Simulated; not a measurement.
**What goes wrong in a band-gap calculation: Selenium (P3_121, 3 atoms a cell)**

Aim: a reference run on Selenium (P3_121, 3 atoms a cell), then inputs with one mistake each.

Calculated with an electronic-structure code; DFT, PBE, plane waves, PAW; PAW set soft_1.

## Step 1: The starting structure

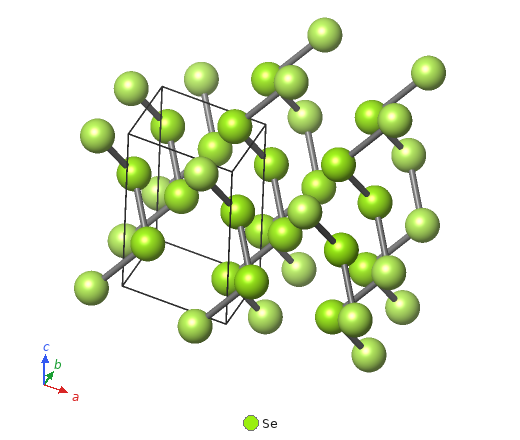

The cell as given, slightly off an axis (selenium green). 2×2×1 cells are drawn. Some periodic images of atoms are drawn too.

As a file:

```cif
data_structure
_symmetry_space_group_name_H-M 'P3_121'
_symmetry_Int_Tables_number 152
_cell_length_a 4.3662
_cell_length_b 4.3662
_cell_length_c 4.9536
_cell_angle_alpha 90.000
_cell_angle_beta 90.000
_cell_angle_gamma 120.000
_cell_volume 81.78
loop_
_atom_site_label
_atom_site_type_symbol
_atom_site_symmetry_multiplicity
_atom_site_Wyckoff_symbol
_atom_site_fract_x
_atom_site_fract_y
_atom_site_fract_z
_atom_site_occupancy
Se1 Se 3 a 0.22540 0.00000 0.33333 1
```

The cell and positions come from the Crystallography Open Database and are kept as given unless a step says otherwise.

## Step 2: The sound run: PBE bands

The cheap functional maps the bands first; the places of the edges decide which points the dearer methods must see.

input.yaml reads:

```yaml
crystal:
  lattice:
    - [4.3662, 0.0, 0.0]
    - [-2.1831, 3.781240118, 0.0]
    - [0.0, 0.0, 4.9536]
  atoms:
    - { symbol: Se, position: [0.2254, 0.0, 0.3333333333] }
    - { symbol: Se, position: [0.0, 0.2254, 0.6666666667] }
    - { symbol: Se, position: [0.7746, 0.7746, 0.0] }
kpoints:
  mp_grid: { grid: [6, 6, 6] }
  band_path:
    path:
      - [[0.0, 0.0, 0.0], [0.5, 0.0, 0.0], [0.33333333, 0.33333333, 0.0], [0.0, 0.0, 0.0], [0.0, 0.0, 0.5], [0.5, 0.0, 0.5], [0.33333333, 0.33333333, 0.5], [0.0, 0.0, 0.5]]
      - [[0.5, 0.0, 0.5], [0.5, 0.0, 0.0]]
      - [[0.33333333, 0.33333333, 0.5], [0.33333333, 0.33333333, 0.0]]
    npoints: 10
hamiltonian:
  xc: pbe
  pseudopotentials: { kind: paw, paw: { folder: soft_1 } }
scf:
  occupations: { method: fermi_dirac, width: 0.02 }
  n_extra_bands: 5
output:
  eigenvalues: true
  forces: true
  stress: true
  write_density: true
  write_potential: true
  elf: true
  volumetric_format: npy
```

Started as:

```
dft run input.yaml --threads 3 --pin off --max-ram 92160MiB --backend cuda --events-out ev --progress --plain --runs-dir out --devices 1 --max-vram 13GiB
```

Numbers of over 12 decimals in the logs are rounded to 6 here.

What it wrote:

```text
scf.n_extra_bands = 5 over 24 filled bands (N_el = 48.0): the run solves 29 bands
GPUs: using 1 of 1 available (devices: 1).
Engine: dft, x86_64-unknown-linux-gnu
Pseudopotentials: kind: paw
Pseudopotential: Se, paw, valence charge 16, recommended cutoff 420 eV (normal), soft_1/Se.paw
Functional definition: PBE
  parameter kappa = 0.804
  parameter beta = 0.066725
  exchange = pbe_x(kappa = kappa, mu = beta*pi^2/3)
  correlation = pbe_c(beta = beta)
device memory: the entry about to start is reckoned to put 2.0 GiB on a device that reports 37.0 GiB free (of which the cap on the GPU budget leaves the run 13.0 GiB)
GPU FFT provider: cuFFT
GPU libraries: cuBLAS 13.8.2, cuFFT 12.4.0, cuSOLVER 12.3.4
Crystal: 3 atoms, lattice volume = 81.782 Å³
Basis set: ecut = 420 eV, 1583 PW (Γ), exchange–correlation on 60×60×72 points (8 copies of the dense FFT grid, shifted against one another)
Bands: 29, of which v1, the nominal top of the filled ones, is band 24 counted from 1 (23 counted from 0)
Symmetry: 6 space group operations
Space group: P3121 (ITA 152), of the structure as read, at distance tolerance 4.3e-5 Å
k-points: 34 of 216 (time reversal used)
Non-local potential: Se, projectors of the file, l = 0: 2, l = 1: 2, l = 2: 3, l = 3: 1
PAW form: soft (Blöchl's): semilocal exchange-correlation on the pseudo side does not see the compensation charge
PAW one-centre angular grid: Se, 590 points (default); XC on 64 Gauss nodes
Initial density: superposition of atomic densities (chi_scale 0.1, normalization cell)
Initial wavefunctions: pseudopotential atomic-orbital guess
GPU buffer pool allocated for 32400 grid points (all kernels)
GPU transforms: local potential and band sums: pruned to the plane-wave sphere, on 30×30×36
Functional: x = pbe(κ = 0.804, μ = 0.219515), c = pbe(β = 0.066725)
SCF iter   1: F=—  HF=-16407.299481 eV  |F-HF|=—  |Δ(HF+E_count)|=         —  Δρ=2.79e-2  dr2=3.91e-1  ethr=3.10e-3  ⟨swp⟩=6.4  Hψ=4056  notcnv=0
preconditioner: auto → Resta (q_TF=auto, 2.496 Å⁻¹)  ε∞=3.8  [insulator: Δε(μ)=1.127 eV  Ē_g=10.458 eV  σ=0.020 eV  W_gap=1.00  n_scr=20 (ndim 8)  ℏωp=17.4 eV  f_vac=0.063  D(μ)=0.00/eV (n_scr^D=0)  ε∞_Penn≈3.8]
SCF iter   2: F=—  HF=-16407.242950 eV  |F-HF|=—  |Δ(HF+E_count)|=   5.65e-2  Δρ=1.54e-2  dr2=1.23e-1  ethr=8.15e-4  ⟨swp⟩=2.0  Hψ=1405  notcnv=0  defer=14
SCF iter   3: F=—  HF=-16407.227597 eV  |F-HF|=—  |Δ(HF+E_count)|=   1.54e-2  Δρ=1.56e-3  dr2=1.71e-3  ethr=2.55e-4  ⟨swp⟩=2.3  Hψ=1303  notcnv=0  defer=17
SCF iter   4: F=—  HF=-16407.228540 eV  |F-HF|=—  |Δ(HF+E_count)|=   9.43e-4  Δρ=6.19e-4  dr2=2.27e-4  ethr=3.56e-6  ⟨swp⟩=2.0  Hψ=1938  notcnv=0  defer=17
SCF iter   5: F=—  HF=-16407.228689 eV  |F-HF|=—  |Δ(HF+E_count)|=   1.49e-4  Δρ=2.12e-4  dr2=4.02e-5  ethr=4.72e-7  ⟨swp⟩=2.0  Hψ=1854  notcnv=0  defer=17
SCF iter   6: F=—  HF=-16407.228764 eV  |F-HF|=—  |Δ(HF+E_count)|=   7.49e-5  Δρ=5.62e-5  dr2=2.51e-6  ethr=8.37e-8  ⟨swp⟩=2.0  Hψ=1275  notcnv=0  defer=17
SCF iter   7: F=-16407.228769 eV  HF=-16407.228769 eV  |F-HF|=8.96e-8  |Δ(HF+E_count)|=   5.49e-6  Δρ=1.15e-5  dr2=7.70e-8  ethr=2.08e-10  ⟨swp⟩=12.1  Hψ=8823  notcnv=0
SCF 1 converged in 7 iterations: F = -16407.228769 eV  dr2 = 7.70e-8
[...]
device memory: the entry about to start is reckoned to put 2.8 GiB on a device that reports 37.0 GiB free (of which the cap on the GPU budget leaves the run 13.0 GiB)
NSCF: frozen V_eff on 93 k-points, pencils in batches of 32, up to order 128
SCF converged after 7 iterations
Free energy (F): -16407.228769 eV
Harris-Foulkes:  -16407.228769 eV  (|F-HF|=8.96e-8)
Internal energy: -16407.228769 eV  (E = F + TS)
E sigma→0 (E₀):  -16407.228769 eV
Fermi energy:    7.042513 eV
--- Per-component energies (eV) ---
  E_band       = -1244.112438
  E_kinetic    = 329.271401
  E_local      = -8421.293026  (includes V_loc(G=0)·N_el)
  E_nonlocal   = -1060.724046
  E_hartree    = 4372.027495
  E_xc         = -253.942025
  E_vxc        = -269.210849  (∫ρ·V_xc dr)
  E_paw        = -6390.992800  (= ΣΔE_a)
  E_vpaw       = -566.211235  (= ΣTr[D̂ρ^β])
  E_aug_tail   = -0.001113  (compensation charges beyond the density's cutoff)
  E_ewald      = -4981.574654
  E_smearing   = -0.000000  (= −TS)
  E_closure    = 0.000000  (closes the sum)
  Σ components = -16407.228769   (vs F -16407.228769, Δ=0.00e0)
--- Forces (eV/Å), atoms counted from 1 ---
  atom   1  Se     0.40037394    -0.00000000     0.00000000
  atom   2  Se    -0.20018697     0.34673400    -0.00000000
  atom   3  Se    -0.20018697    -0.34673400    -0.00000000
  max |Σ_I F_I| component: 1.39e-16 eV/Å
--- Stress (GPa, compression-positive) ---
        2.193178       0.000000      -0.000000
        0.000000       2.193178       0.000000
       -0.000000       0.000000       3.942512
  P = ⅓ Tr σ = 2.7763 GPa (27.763 kbar)
--- Band table (eV; the first three rows and the last of 34) ---
  k-point 0: bands = [... 20 lower, 2.7573, 4.4706, 4.4706, 6.1041, 8.4023, 8.4023, 8.6786, 12.6861, ... 1 higher]
  k-point 1: bands = [... 20 lower, 2.9264, 4.4884, 4.7325, 5.9002, 8.1793, 8.1964, 8.4302, 13.3239, ... 1 higher]
  k-point 2: bands = [... 20 lower, 3.0892, 4.6725, 5.1613, 5.4261, 7.8001, 7.9124, 8.0043, 13.0129, ... 1 higher]
  k-point 33: bands = [... 20 lower, 1.5635, 5.5290, 6.2983, 6.2983, 7.5496, 9.2293, 9.2293, 13.1806, ... 1 higher]
```

The job ended after 7.8 s (1 × NVIDIA H100 80GB HBM3 (shared by 6 runs) with 3 threads of AMD EPYC 7R13 (Zen 3), shared host; peak memory 0.97 GiB; 10 s of CPU time).

This step gave:

| Quantity | Value |
| --- | --- |
| pressure | 2.776 GPa |
| filled bands | 24 |
| gap | 1.022 eV |
| valence top at | L |
| conduction bottom at | H |
| least direct gap | 1.211 eV |

The gap is indirect, with the least direct gap 0.19 eV higher.

## Step 3: Faulty input 1

input.yaml, the sections that differ from step 2:

```yaml
kpoints:
  mp_grid: { grid: [6, 6, 6] }
  band_path:
    path:
      - [0.0, 0.0, 0.0]
      - [0.5, 0.0, 0.0]
      - [0.33333333, 0.33333333, 0.0]
      - [0.0, 0.0, 0.5]
      - [0.5, 0.0, 0.5]
      - [0.33333333, 0.33333333, 0.5]
      - [0.349999997, 0.299999997, 0.5]
    npoints: 1
scf:
  occupations: { method: fixed }
  n_extra_bands: 5
  max_iter: 2
output:
  eigenvalues: true
  forces: true
  stress: true
# crystal, hamiltonian: as in step 2
```

What it wrote:

```text
scf.n_extra_bands = 5 over 24 filled bands (N_el = 48.0): the run solves 29 bands
GPUs: using 1 of 1 available (devices: 1).
[... 8 set-up lines left out ...]
device memory: the entry about to start is reckoned to put 2.0 GiB on a device that reports 34.5 GiB free (of which the cap on the GPU budget leaves the run 13.0 GiB)
GPU FFT provider: cuFFT
GPU libraries: cuBLAS 13.8.2, cuFFT 12.4.0, cuSOLVER 12.3.4
Crystal: 3 atoms, lattice volume = 81.782 Å³
Basis set: ecut = 420 eV, 1583 PW (Γ), exchange–correlation on 60×60×72 points (8 copies of the dense FFT grid, shifted against one another)
Bands: 29, of which v1, the nominal top of the filled ones, is band 24 counted from 1 (23 counted from 0)
[... 2 set-up lines left out ...]
k-points: 34 of 216 (time reversal used)
[... 5 set-up lines left out ...]
GPU buffer pool allocated for 32400 grid points (all kernels)
GPU transforms: local potential and band sums: pruned to the plane-wave sphere, on 30×30×36
[... 1 set-up line left out ...]
iter 1 solved again at ethr=8.10e-4 eV; its pass at ethr=3.10e-3 eV (dr2=3.89e-1 eV) is discarded
SCF iter   1: F=—  HF=-16407.300480 eV  |F-HF|=—  |Δ(HF+E_count)|=         —  Δρ=2.78e-2  dr2=3.88e-1  ethr=8.10e-4  ⟨swp⟩=5.7  Hψ=9959  notcnv=0
preconditioner: auto → Resta (q_TF=auto, 2.496 Å⁻¹)  ε∞=3.8  [insulator: Δε(μ)=1.127 eV  Ē_g=10.458 eV  n_scr=20 (ndim 8)  ℏωp=17.4 eV  f_vac=0.063  ε∞_Penn≈3.8]
SCF iter   2: F=—  HF=-16407.243779 eV  |F-HF|=—  |Δ(HF+E_count)|=   5.67e-2  Δρ=1.54e-2  dr2=1.23e-1  ethr=8.08e-4  ⟨swp⟩=5.0  Hψ=6004  notcnv=0
Error: did not converge after 2 iterations: dr2 = 1.23e-1 (threshold 1.00e-7), under the density mixer `msr1`, which `scf.mixing.algorithm: auto` chose by the deck's other keys (type `scf.mixing.algorithm: msr1` to keep it); at k-index 33, counted from 0 in this SCF's own list of k-points, the highest band that the last eigensolve's fill by count filled, 6.211033 eV, and the lowest that it left empty, 7.505105 eV, la [...]
```

It took 3.8 s on 1 × NVIDIA H100 80GB HBM3 (shared by 6 runs) with 3 threads; peak memory 0.89 GiB.

Question: What is wrong here?

No converged result was reached; the numbers in the log don't describe the system.

The program's message: “Error: did not converge after 2 iterations: dr2 = 1.23e-1 (threshold 1.00e-7), under the density mixer `msr1`, which `scf.mixing.algorithm: auto` chose by the deck's other keys (type `scf.mixing.algor …”

The fault: too few SCF iterations. The loop ends before the density is self-consistent.

## Step 4: Faulty input 2

Changes to input.yaml since step 3:

```diff
@@ -25,5 +25,5 @@
 scf:
-  occupations: { method: fixed }
+  occupations: { method: fermi_dirac, width: 0.02 }
   n_extra_bands: 5
-  max_iter: 2
+  max_iter: 60
 output:
@@ -32 +32,7 @@
   stress: true
+  write_density: true
+  write_potential: true
+  elf: true
+  volumetric_format: npy
+basis:
+  ecutwfc: 60
```

What it wrote:

```text
Warning: basis.ecutwfc = 60 eV is below the records' recommended 420 eV, and the density's cutoff is lower with it unless basis.ecutrho_ratio is high enough to keep the records' density cutoff: compare with a run at a higher cutoff
[...]
GPUs: using 1 of 1 available (devices: 1).
[...]
GPU FFT provider: cuFFT
GPU libraries: cuBLAS 13.8.2, cuFFT 12.4.0, cuSOLVER 12.3.4
Crystal: 3 atoms, lattice volume = 81.782 Å³
Basis set: ecut = 60 eV, 85 PW (Γ), exchange–correlation on 24×24×30 points (8 copies of the dense FFT grid, shifted against one another)
Bands: 29, of which v1, the nominal top of the filled ones, is band 24 counted from 1 (23 counted from 0)
[... 1 set-up line left out ...]
[...]
k-points: 34 of 216 (time reversal used)
[...]
GPU buffer pool allocated for 2160 grid points (all kernels)
GPU transforms: local potential and band sums: the whole-box path, slower on large boxes, on 12×12×15 (no pruned transform is built for box sides of 12 points)
[...]
SCF iter   1: F=—  HF=-14741.022254 eV  |F-HF|=—  |Δ(HF+E_count)|=         —  Δρ=2.07e0  dr2=2.02e3  ethr=3.10e-3  ⟨swp⟩=6.8  Hψ=6671  notcnv=0
[...]
SCF iter  11: F=-12978.425720 eV  HF=-12978.425720 eV  |F-HF|=2.34e-9  |Δ(HF+E_count)|=   2.62e-7  Δρ=1.31e-5  dr2=9.64e-8  ethr=2.08e-10  ⟨swp⟩=4.6  Hψ=5052  notcnv=0
SCF 1 converged in 11 iterations: F = -12978.425720 eV  dr2 = 9.64e-8
[...]
NSCF: frozen V_eff on 7 k-points
SCF converged after 11 iterations
Free energy (F): -12978.425720 eV
[...]
Internal energy: -12978.424271 eV  (E = F + TS)
E sigma→0 (E₀):  -12978.424995 eV
Entropy (-TS):   -0.001449 eV (-0.483 meV/atom)
Fermi energy:    0.746863 eV
[...]
--- Forces (eV/Å), atoms counted from 1 ---
  atom   1  Se     8.06493207    -0.00000000     0.00000000
  atom   2  Se    -4.03246604     6.98443605    -0.00000000
  atom   3  Se    -4.03246604    -6.98443605    -0.00000000
  max |Σ_I F_I| component: 8.88e-16 eV/Å
--- Stress (GPa, compression-positive) ---
    -1375.802385      -0.000000      -0.000000
       -0.000000   -1375.802385      -0.000000
       -0.000000       0.000000   -1717.043029
  P = ⅓ Tr σ = -1489.5493 GPa (-14895.493 kbar)
--- Band table (eV; the first three rows and the last of 34) ---
  k-point 0: bands = [... 20 lower, -7.1817, -3.4553, -0.5682, -0.5682, 1.6607, 10.6039, 13.8961, 13.8961, ... 1 higher]
  k-point 1: bands = [... 20 lower, -3.5779, -3.1033, -2.4193, -0.0845, 1.8583, 7.8266, 9.3325, 11.9158, ... 1 higher]
  k-point 2: bands = [... 20 lower, -9.4340, -7.8620, -4.8942, -3.9457, -2.8211, -0.3289, 2.1734, 12.1276, ... 1 higher]
  k-point 33: bands = [... 20 lower, -16.2661, -6.2979, -6.2979, -5.8060, -0.6262, 5.0411, 5.0411, 14.8918, ... 1 higher]
```

The job ended after 12 s (1 × NVIDIA H100 80GB HBM3 (shared by 6 runs) with 3 threads; peak memory 0.91 GiB).

It printed:

- Fermi energy: 0.7469 eV
- pressure: -1490 GPa
- gap: -7.879 eV
- least direct gap: 0.3035 eV

Question: What is wrong here?

The run ended normally, though the input holds a fault or crude settings.

The fault: cutoff far too low. The basis can't hold the pseudo-orbitals, so levels and energy are far off. The gap by band count reads -7.88 eV (the bands overlap) against 1.02 eV.

## Step 5: Faulty input 3

input.yaml, the sections that differ from step 4:

```yaml
kpoints:
  mp_grid: { grid: [6, 6, 6] }
scf:
  occupations: { method: fixed }
  n_extra_bands: 5
  mixing_beta: 0.3
output:
  eigenvalues: true
  forces: true
  stress: true
# crystal, hamiltonian: as in step 4
# basis: removed
```

Started as:

```
dft run input.yaml --threads 3 --pin off --max-ram 92160MiB --backend cpu --events-out ev --progress --plain --runs-dir out
```

What it wrote:

```text
Error: YAML parse error: error: line 18 column 3: unknown field `mixing_beta`, expected one of max_iter, algorithm, n_extra_bands, self_checks, convergence, lower_state_search, omitted_lower_state_checks, lower_solution_reach, mixing, occupations, eigensolver, initial_density, exx
  --> <input>:18:3
   |
16 |   occupations: { method: fixed }
17 |   n_extra_bands: 5
18 |   mixing_beta: 0.3
   |   ^ unknown field `mixing_beta`, expected one of max_iter, algorithm, n_extra_bands, self_checks, convergence, lower_state_search, omitted_lower_state_checks, lower_solution_reach, mixing, occupations, eigensolver, initial_density, exx
19 | output:
20 |   eigenvalues: true
   |
```

Wall time 0.04 s (3 threads); peak memory 0.027 GiB.

Question: What is wrong here?

The run ended with an error.

The program's message: “Error: YAML parse error: error: line 18 column 3: unknown field `mixing_beta`, expected one of max_iter, algorithm, n_extra_bands, self_checks, convergence, lower_state_search, omitted_lower_state_che …”

The fault: a key or word of another program. The word belongs to another program; here the wavefunction cutoff is basis.ecutwfc, the mesh kpoints.mp_grid and the screened hybrid hse06.

## Step 6: Results

| Property | Result |
| --- | --- |
| sound run | gap 1.02 eV |
| too few SCF iterations | not converged |
| cutoff far too low | converged, gap -7.88 eV |
| a key or word of another program | refused |

1 of the 3 faulty inputs ran to the end and printed a gap: a normal exit is no proof of a sound input, and warnings, forces and pressure in the log are worth a look.

[Paths, hosts, dates, memory and timing lines, banners, echoed tables and standing remarks are left out of the program output.]

[Logs are printed without paths, hosts, clocks, repeated set-up lines and the standing remarks that a program may print on its own settings, such as how far it seeks lower states.]

[Runs of the session that timed out or met a known fault of the program may be left out.]

[Cells called generated may have been cut or substituted from an entry of the Crystallography Open Database or the Materials Project.]

[Hosts, paths, dates, database ids (printed as entryN), source tags and the programs' standing remarks are cut or masked in the printed files.]
